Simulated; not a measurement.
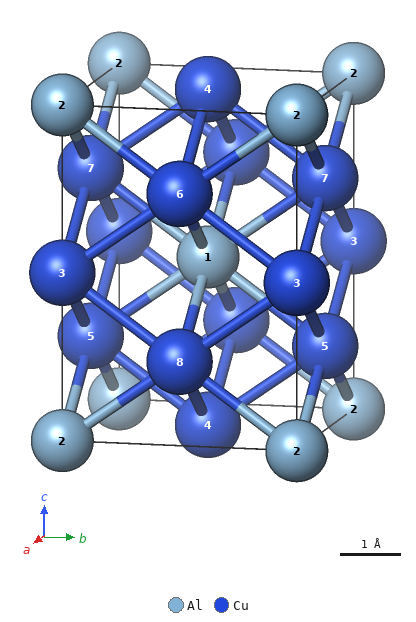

Fig. 1: The starting structure (ball-and-stick view of the cell of the calculation, seen slightly off an axis; atoms are numbered from 1 in the order of the input).

Geometry relaxation of AlCu$_{3}$

The run: geometry relaxation of AlCu$_{3}$ (Fm-3m, 8 atoms in the cell). Method and program: DFT r2SCAN, scalar-relativistic, plane waves, PAW, no spin polarisation.

The structure derives from a Materials Project entry. It belongs to a series of runs on one base structure; here: 0 of 6 Cu sites taken by Ni, cell and atoms relaxed. Figures and captions count atoms from 1; the log counts them from 0 in places.

Input:
```yaml
crystal:
  lattice:
    - [2.8906715101, 2.8906715101, 0.0]
    - [-2.8906715101, 2.8906715101, 0.0]
    - [0.0, 0.0, 5.7813430202]
  atoms:
    - { symbol: Al, position: [0.5, 0.5, 0.5] }
    - { symbol: Al, position: [0.0, 0.0, 0.0] }
    - { symbol: Cu, position: [0.0, 0.0, 0.5] }
    - { symbol: Cu, position: [0.5, 0.5, 0.0] }
    - { symbol: Cu, position: [0.5, 0.0, 0.25] }
    - { symbol: Cu, position: [0.0, 0.5, 0.75] }
    - { symbol: Cu, position: [0.5, 0.0, 0.75] }
    - { symbol: Cu, position: [0.0, 0.5, 0.25] }
basis:
  ecutwfc: 500
kpoints:
  mp_grid: { grid: [10, 10, 6] }
hamiltonian:
  xc: r2scan
scf:
  occupations: { method: gaussian, width: 0.1 }
output:
  forces: true
  stress: true
  eigenvalues: true
relax:
  adjacent_minimum: "off"
  f_tol: 0.015
  max_steps: 60
  cell: { stress_tol: 0.15 }
```

Hardware: 1 thread of Arm Neoverse V2, 24 GiB of memory available, shared host.

Launch command:
```bash
dft run input.yaml --threads 1 --pin off --max-ram 2560MiB --backend cpu --events-out ev --progress --plain --runs-dir out
```

Log:
```
Engine: dft, aarch64-unknown-linux-gnu
Pseudopotentials: kind: paw
Pseudopotential: Al, paw, valence charge 3, recommended cutoff 500 eV (meta_gga), Al.paw
Pseudopotential: Cu, paw, valence charge 19, recommended cutoff 500 eV (meta_gga), Cu.paw
Functional definition: r2SCAN
  parameter k0 = 0.174
  parameter k1 = 0.065
  parameter a1 = 4.9479
  exchange = r2scan_x(k0 = k0, k1 = k1, a1 = a1)
  correlation = r2scan_c
Crystal: 8 atoms, lattice volume = 96.618 Å³
Basis set: ecut = 500 eV, 2477 PW (Γ), exchange–correlation on 120×120×180 points (64 copies of the dense FFT grid, shifted against one another)
Bands: 72, of which v1, the nominal top of the filled ones, is band 60 counted from 1 (59 counted from 0)
Symmetry: 32 space group operations
Space group: Fm-3m (ITA 225), of the structure as read, at distance tolerance 4.6e-5 Å
k-points: 84 of 600
Non-local potential: Al, projectors of the file, l = 0: 2, l = 1: 2, l = 2: 1
Non-local potential: Cu, projectors of the file, l = 0: 3, l = 1: 2, l = 2: 3, l = 3: 1
PAW form: soft (Blöchl's): semilocal exchange-correlation on the pseudo side does not see the compensation charge
PAW frozen core: Al, regenerated for the run's functional (the file was generated under x = pbe(κ = 0.804, μ = 0.2195149727645171), c = pbe(β = 0.06672455060314922))
PAW frozen core: Cu, regenerated for the run's functional (the file was generated under x = pbe(κ = 0.804, μ = 0.2195149727645171), c = pbe(β = 0.06672455060314922))
PAW one-centre angular grid: Al, 302 points (default); XC on 160 Gauss nodes
PAW one-centre angular grid: Cu, 590 points (default); XC on 160 Gauss nodes
Initial density: superposition of atomic densities (neutral atoms: chi_scale 0, normalization atom), corrected by the library's trained network
Initial wavefunctions: pseudopotential atomic-orbital guess
Functional: x = r2scan, c = r2scan; τ floored in thin density (d = 2e-4 eV/Å³)
SCF iter   1: F=—  HF=-40869.844180 eV  |F-HF|=—  |Δ(HF+E_count)|=         —  Δρ=3.79e-2  dr2=8.41e-1  dr2_τ=1.52e-2  ethr=1.77e-3  ⟨swp⟩=5.2  Hψ=21786  notcnv=0  defer=106
preconditioner: auto → Kerker (q_TF=auto, 2.829 Å⁻¹)  [metal: Δε(μ)=0.053 eV  Ē_g=9.465 eV  σ=0.100 eV  W_gap=0.29  n_scr=36 (ndim 8)  ℏωp=32.1 eV  f_vac=0.000  D(μ)=1.71/eV (n_scr^D=6)]
SCF iter   2: F=—  HF=-40869.792990 eV  |F-HF|=—  |Δ(HF+E_count)|=   5.12e-2  Δρ=1.42e-2  dr2=8.01e-2  dr2_τ=7.21e-3  ethr=7.01e-4  ⟨swp⟩=2.2  Hψ=10311  notcnv=0  defer=473
SCF iter   3: F=—  HF=-40869.728657 eV  |F-HF|=—  |Δ(HF+E_count)|=   6.43e-2  Δρ=7.96e-3  dr2=5.27e-2  dr2_τ=2.24e-4  ethr=6.68e-5  ⟨swp⟩=2.0  Hψ=10882  notcnv=0  defer=473
SCF iter   4: F=—  HF=-40869.715660 eV  |F-HF|=—  |Δ(HF+E_count)|=   1.30e-2  Δρ=2.82e-3  dr2=5.92e-3  dr2_τ=5.84e-5  ethr=4.39e-5  ⟨swp⟩=1.3  Hψ=7130  notcnv=0  defer=469
SCF iter   5: F=—  HF=-40869.714863 eV  |F-HF|=—  |Δ(HF+E_count)|=   7.98e-4  Δρ=1.60e-3  dr2=1.57e-3  dr2_τ=1.86e-5  ethr=4.93e-6  ⟨swp⟩=2.0  Hψ=8330  notcnv=0  defer=469
SCF iter   6: F=—  HF=-40869.715476 eV  |F-HF|=—  |Δ(HF+E_count)|=   6.13e-4  Δρ=7.88e-4  dr2=5.35e-4  dr2_τ=5.38e-6  ethr=1.31e-6  ⟨swp⟩=2.4  Hψ=7921  notcnv=0  defer=469
SCF iter   7: F=—  HF=-40869.715574 eV  |F-HF|=—  |Δ(HF+E_count)|=   9.79e-5  Δρ=2.59e-4  dr2=7.63e-5  dr2_τ=5.12e-7  ethr=4.46e-7  ⟨swp⟩=2.0  Hψ=8601  notcnv=0  defer=469
SCF iter   8: F=—  HF=-40869.715549 eV  |F-HF|=—  |Δ(HF+E_count)|=   2.56e-5  Δρ=5.45e-5  dr2=2.95e-6  dr2_τ=2.06e-8  ethr=6.36e-8  ⟨swp⟩=2.0  Hψ=8603  notcnv=0  defer=469
SCF iter   9: F=—  HF=-40869.715548 eV  |F-HF|=—  |Δ(HF+E_count)|=   7.34e-7  Δρ=1.66e-5  dr2=1.75e-7  dr2_τ=7.00e-10  ethr=2.46e-9  ⟨swp⟩=2.0  Hψ=8604  notcnv=0  defer=469
SCF iter  10: F=-40869.715548 eV  HF=-40869.715548 eV  |F-HF|=1.00e-8  |Δ(HF+E_count)|=   1.31e-8  Δρ=1.74e-6  dr2=3.27e-9  dr2_τ=1.80e-10  ethr=8.33e-11  ⟨swp⟩=7.7  Hψ=22213  notcnv=0
SCF 1 converged in 10 iterations: F = -40869.715548 eV  dr2 = 3.27e-9
  greatest PAW one-centre occupation: 1.000 electrons in one spin orbital (limit 2), on the Cu atom at site 3 (counted from 0), in its partial waves of l = 0
relax step   1: F+E_penalty+E_count = -40869.71554777 eV  Δ(F+E_penalty+E_count) = +0.000e0 eV  max|allowed force component| = 2.082e-17 eV/Å  Δτ_max = 0.0000 Å  P = +0.050 GPa  Ω = 96.618 Å³  (10 SCF iters, dr2 threshold 1.00e-7 eV, accepted)
Initial density: handed on by an earlier stage of this run
Initial wavefunctions: pseudopotential atomic-orbital guess (no wavefunctions were taken with the density)
iter 1 solved again at ethr=5.99e-9 eV; its pass at ethr=3.10e-3 eV (dr2=7.19e-6 eV) is discarded
SCF iter   1: F=—  HF=-40869.715548 eV  |F-HF|=—  |Δ(HF+E_count)|=         —  Δρ=1.77e-6  dr2=3.39e-9  dr2_τ=1.81e-10  ethr=5.99e-9  ⟨swp⟩=3.3  Hψ=38801  notcnv=0
preconditioner: auto → Kerker (q_TF=auto, 2.829 Å⁻¹)  [metal: Δε(μ)=0.018 eV  Ē_g=9.253 eV  σ=0.100 eV  W_gap=0.10  n_scr=36 (ndim 8)  ℏωp=32.1 eV  f_vac=0.002  D(μ)=1.82/eV (n_scr^D=6)]
SCF iter   2: F=—  HF=-40869.715548 eV  |F-HF|=—  |Δ(HF+E_count)|=  9.46e-11  Δρ=7.63e-6  dr2=3.58e-8  dr2_τ=1.44e-10  ethr=2.83e-12  ⟨swp⟩=2.0  Hψ=11108  notcnv=0
SCF iter   3: F=—  HF=-40869.715548 eV  |F-HF|=—  |Δ(HF+E_count)|=   3.34e-9  Δρ=9.59e-7  dr2=1.06e-9  dr2_τ=2.20e-11  ethr=2.83e-12  ⟨swp⟩=2.0  Hψ=10763  notcnv=0
SCF iter   4: F=-40869.715548 eV  HF=-40869.715548 eV  |F-HF|=1.31e-10  |Δ(HF+E_count)|=  9.02e-10  Δρ=5.60e-7  dr2=1.46e-10  dr2_τ=1.66e-12  ethr=1.00e-12  ⟨swp⟩=4.9  Hψ=20601  notcnv=0
SCF 2 converged in 4 iterations: F = -40869.715548 eV  dr2 = 1.46e-10
relax step   2: F+E_penalty+E_count = -40869.71554778 eV  Δ(F+E_penalty+E_count) = -8.964e-9 eV  max|allowed force component| = 1.388e-17 eV/Å  Δτ_max = 0.0000 Å  P = +0.050 GPa  Ω = 96.618 Å³  stress off target by 1.04e-1 GPa  SCF on the basis re-selected at this cell (its energy is not comparable with the rows above)  (4 SCF iters)
```

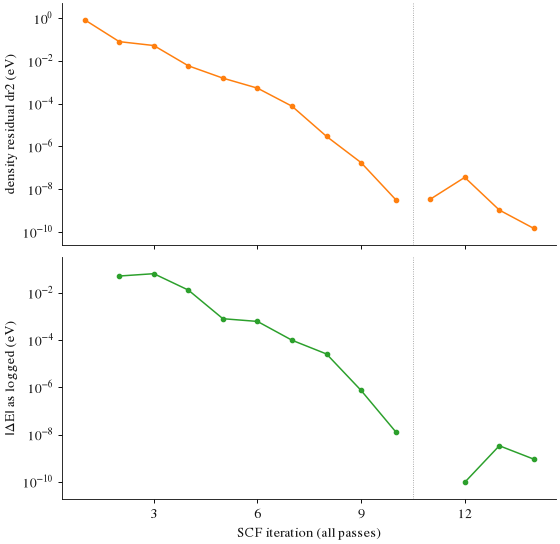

Fig. 2: Convergence of the self-consistent field: density residual dr2 and size of the energy change against the SCF iteration. The dotted lines part the SCF passes of the relaxation: geometry steps, rejected trials and re-solves on a re-selected basis. The passes take 10 and 4 iterations.

```
basis re-selected at this cell: Δ(F+E_penalty+E_count) = -8.964e-9 eV, ΔP = -0.000 GPa vs the last step (what re-selecting the basis moved, of the pressure what is left beyond the Pulay correction that the steps carried, after the strain that the cell walked since its last selection, with what the two solves' SCF thresholds leave and, on support functions, any second-order correction that the steps lacked; it is no measure of the basis error at this ecutwfc). This SCF's stress stands 1.04e-1 GPa from its target on what of the cell is left free (relax.cell.stress_tol is 1.50e-1 GPa) and its largest allowed force component is 1.39e-17 eV/Å (relax.f_tol is 1.50e-2 eV/Å): within both
SCF converged after 4 iterations
Free energy (F): -40869.715548 eV
Harris-Foulkes:  -40869.715548 eV  (|F-HF|=1.31e-10)
Internal energy: -40869.706434 eV  (E = F + TS)
E sigma→0 (E₀):  -40869.710991 eV
Entropy (-TS):   -0.009114 eV (-1.139 meV/atom)
Fermi energy:    15.246493 eV
--- Per-component energies (eV) ---
  E_band       = -2472.756586
  E_kinetic    = 1848.481190
  E_local      = -27862.464526  (includes V_loc(G=0)·N_el)
  E_nonlocal   = 2384.778700
  E_hartree    = 12430.177130
  E_xc         = -580.007437
  E_vxc        = -817.388428  (∫ρ·V_xc dr)
  E_paw        = -11009.873883  (= ΣΔE_a)
  E_vpaw       = -2944.148894  (= ΣTr[D̂ρ^β])
  E_aug_tail   = 0.000862  (compensation charges beyond the density's cutoff)
  E_vtau       = 57.630992  (kinetic-family band-sum trace: ∫τ·v_τ [+ j·A + Jᵃ·Aᵃ] dr)
  E_ewald      = -18078.871605
  E_core_change = -1.926864  (= ΣΔE_core)
  E_smearing   = -0.009114  (= −TS)
  E_closure    = -0.000000  (closes the sum)
  Σ components = -40869.715548   (vs F -40869.715548, Δ=0.00e0)
--- Forces (eV/Å), atoms counted from 1 ---
  atom   1  Al    -0.00000000    -0.00000000     0.00000000
  atom   2  Al    -0.00000000    -0.00000000     0.00000000
  atom   3  Cu     0.00000000     0.00000000    -0.00000000
  atom   4  Cu     0.00000000     0.00000000     0.00000000
  atom   5  Cu    -0.00000000     0.00000000     0.00000000
  atom   6  Cu    -0.00000000     0.00000000     0.00000000
  atom   7  Cu     0.00000000     0.00000000     0.00000000
  atom   8  Cu     0.00000000     0.00000000     0.00000000
  max |Σ_I F_I| component: 2.78e-17 eV/Å
--- Stress (GPa, compression-positive) ---
        0.022893      -0.000000       0.000000
        0.000000       0.022893       0.000000
        0.000000       0.000000       0.104121
  P = ⅓ Tr σ = 0.0500 GPa (0.500 kbar)
--- Band table (eV; the first three rows and the last of 84) ---
  k-point 0: bands = ["-101.8764", "-101.8754", "-101.8747", "-101.8739", "-101.5478", "-101.5476", "-57.7027", "-57.7027", "-57.7005", "-57.6982", "-57.6975", "-57.6975", "-57.6895", "-57.6887", "-57.6887", "-57.6853", "-57.6853", "-57.6850", "-57.3679", "-57.3660", "-57.3660", "-57.3653", "-57.3643", "-57.3643", "4.0765", "8.1031", "8.3636", "9.8818", "10.0495", "10.3223", "10.3223", "10.4158", "10.4158", "10.4165", "11.0820", "11.0820", "11.1236", "11.3167", "11.3167", "11.3168", "11.5639", "11.5639", "12.0165", "12.1564", "12.3403", "12.3403", "12.3408", "12.4556", "12.4892", "12.5109", "12.5117", "12.6324", "12.6325", "12.7879", "12.7879", "12.8245", "12.8893", "12.8893", "13.0280", "17.3181", "17.7636", "19.0697", "19.0697", "19.0701", "19.5141", "19.5141", "19.5145", "21.0364", "22.2950", "22.4134", "22.4134", "22.4135"]
  k-point 1: bands = ["-101.8763", "-101.8755", "-101.8746", "-101.8740", "-101.5478", "-101.5476", "-57.7024", "-57.7024", "-57.6998", "-57.6979", "-57.6979", "-57.6973", "-57.6902", "-57.6884", "-57.6884", "-57.6859", "-57.6855", "-57.6855", "-57.3678", "-57.3659", "-57.3659", "-57.3655", "-57.3644", "-57.3644", "4.2111", "7.1782", "8.9619", "10.1319", "10.1367", "10.1948", "10.3613", "10.4568", "10.4568", "10.4868", "11.0328", "11.0328", "11.0379", "11.2577", "11.3364", "11.3364", "11.6206", "11.6206", "12.0896", "12.1254", "12.2164", "12.2508", "12.2508", "12.2891", "12.2891", "12.4893", "12.4907", "12.5102", "12.5814", "12.6056", "12.6372", "12.7327", "13.4563", "13.5824", "13.5824", "17.3641", "17.8089", "17.9261", "17.9261", "18.7448", "19.0090", "20.6019", "20.6019", "20.8707", "21.9794", "22.8266", "22.8266", "22.9871"]
  k-point 2: bands = ["-101.8761", "-101.8756", "-101.8745", "-101.8741", "-101.5478", "-101.5477", "-57.7015", "-57.7015", "-57.6990", "-57.6990", "-57.6978", "-57.6949", "-57.6922", "-57.6883", "-57.6877", "-57.6877", "-57.6860", "-57.6860", "-57.3673", "-57.3660", "-57.3656", "-57.3656", "-57.3647", "-57.3647", "4.6112", "6.1408", "9.3371", "9.9510", "10.3800", "10.4736", "10.4888", "10.5677", "10.5732", "10.5732", "10.8490", "10.9083", "10.9083", "11.0526", "11.4022", "11.4022", "11.7165", "11.7165", "11.8759", "11.8759", "12.0689", "12.0770", "12.1531", "12.1531", "12.2441", "12.4948", "12.5061", "12.5268", "12.5555", "12.6264", "12.6485", "12.6830", "14.4690", "14.4690", "14.5817", "16.6558", "16.6558", "17.5105", "17.9603", "18.0456", "18.2047", "19.0603", "21.7171", "21.7171", "23.4040", "24.0345", "24.0345", "24.0763"]
  k-point 83: bands = ["-101.8750", "-101.8750", "-101.8750", "-101.8750", "-101.5478", "-101.5478", "-57.7033", "-57.7033", "-57.6992", "-57.6992", "-57.6948", "-57.6948", "-57.6948", "-57.6948", "-57.6848", "-57.6848", "-57.6848", "-57.6848", "-57.3664", "-57.3664", "-57.3664", "-57.3664", "-57.3636", "-57.3636", "8.3311", "8.3311", "9.2175", "9.2175", "9.2175", "9.2175", "9.8105", "9.8105", "11.0771", "11.0771", "11.1911", "11.1911", "11.1946", "11.1946", "11.1946", "11.1946", "11.4662", "11.4662", "11.4662", "11.4662", "11.9021", "11.9021", "12.0567", "12.0567", "12.5814", "12.5814", "12.5814", "12.5814", "12.7492", "12.7492", "12.7496", "12.7496", "12.9319", "12.9319", "13.1384", "13.1384", "13.1384", "13.1384", "21.0624", "21.0624", "21.0624", "21.0624", "21.2049", "21.2049", "21.2161", "21.2161", "26.9391", "26.9391"]
--- Relaxed structure (1 steps of the walk, 1 accepted, 1 SCFs on fresh bases) ---
  F+E_penalty+E_count = -40869.71554778 eV   max|allowed force component| = 1.388e-17 eV/Å   (the final SCF, on the basis selected at the relaxed cell)
  cell:  # Å, volume = 96.6176 Å³
    - [2.8906715101, 2.8906715101, 0.0]
    - [-2.8906715101, 2.8906715101, 0.0]
    - [0.0, 0.0, 5.7813430202]
  atoms:
    - { symbol: Al, position: [0.5, 0.5, 0.5] }
    - { symbol: Al, position: [0.0, 0.0, 0.0] }
    - { symbol: Cu, position: [0.0, 0.0, 0.5] }
    - { symbol: Cu, position: [0.5, 0.5, 0.0] }
    - { symbol: Cu, position: [0.5, 0.0, 0.25] }
    - { symbol: Cu, position: [0.0, 0.5, 0.7500000000000001] }
    - { symbol: Cu, position: [0.5, 0.0, 0.7500000000000001] }
    - { symbol: Cu, position: [0.0, 0.5, 0.25] }
```

Trajectory as extended XYZ (Å, eV, eV/Å), 2 frames, from step=1 to step=2:
```
8
Lattice="2.8907 2.8907 0.0000 -2.8907 2.8907 0.0000 0.0000 0.0000 5.7813" Properties=species:S:1:pos:R:3:forces:R:3 step=1 energy=-40869.71555 pressure_GPa=0.05
Al    0.0000    2.8907    2.8907    0.0000   0.0000   0.0000
Al    0.0000    0.0000    0.0000    0.0000   0.0000   0.0000
Cu    0.0000    0.0000    2.8907    0.0000   0.0000   0.0000
Cu    0.0000    2.8907    0.0000    0.0000   0.0000   0.0000
Cu    1.4453    1.4453    1.4453    0.0000   0.0000   0.0000
Cu   -1.4453    1.4453    4.3360    0.0000   0.0000   0.0000
Cu    1.4453    1.4453    4.3360    0.0000   0.0000   0.0000
Cu   -1.4453    1.4453    1.4453    0.0000   0.0000   0.0000
8
Lattice="2.8907 2.8907 0.0000 -2.8907 2.8907 0.0000 0.0000 0.0000 5.7813" Properties=species:S:1:pos:R:3:forces:R:3 step=2 energy=-40869.71555 pressure_GPa=0.05
Al    0.0000    2.8907    2.8907    0.0000   0.0000   0.0000
Al    0.0000    0.0000    0.0000    0.0000   0.0000   0.0000
Cu    0.0000    0.0000    2.8907    0.0000   0.0000   0.0000
Cu    0.0000    2.8907    0.0000    0.0000   0.0000   0.0000
Cu    1.4453    1.4453    1.4453    0.0000   0.0000   0.0000
Cu   -1.4453    1.4453    4.3360    0.0000   0.0000   0.0000
Cu    1.4453    1.4453    4.3360    0.0000   0.0000   0.0000
Cu   -1.4453    1.4453    1.4453    0.0000   0.0000   0.0000
```

Results in brief:

| quantity | value |
| --- | --- |
| outcome | converged |
| space group (tolerance 0.01 Å) | Fm-3m (225) |
| electrons treated | 120 |
| free energy | −40869.7155 eV |
| Fermi energy | 15.246 eV |
| gap on the k-point mesh | none (metallic) |
| pressure | 0.05 GPa |
| final volume | 96.62 Å³ |
| largest force (length of the vector) at the end | under 0.001 eV/Å |
| final cell | a = 4.088 Å, b = 4.088 Å, c = 5.781 Å, α = 90.00°, β = 90.00°, γ = 90.00° |
| wall time | 2.2 min |
| peak memory | 0.85 GiB |
